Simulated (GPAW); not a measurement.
# Band structure of SnO

A single layer of SnO with a square cell, 2.3 Å from its lowest to its highest nuclei, with a = 3.799 Å in the plane. These bands were taken from an LDA calculation by GPAW (a plane-wave cutoff of 600 eV). Dots are the computed points. Zero is the top of the valence band.

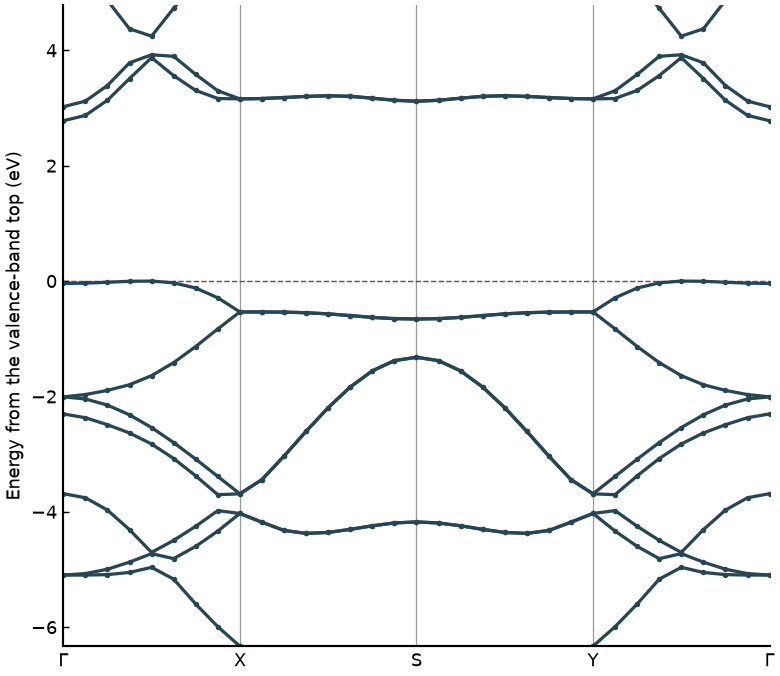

**Where on the path is the highest filled state?** Between Γ and X (about 50 % of the way from Γ).

**Where is the bottom of the conduction band?** At Γ.

**Is the gap on this path direct, and how large is it?** Indirect, 2.78 eV; the smallest vertical gap is 2.82 eV.

Gaps from LDA tend to fall short of measured ones, often by a third or more. Spin–orbit coupling is left out.

Wall times in the study that this comes from, which may hold more runs than are used here (GPAW, LDA, SnO, 4 atoms, cutoff 600 eV), all on 4 MPI ranks of Arm Neoverse V1, shared host:

| run | k-mesh | wall time |
| --- | --- | --- |
| SCF | 10×10×1 | 27 s |
| bands | – | 31 s |

Each time is that of one step. Some steps read the files of earlier runs, which need not all be listed here.
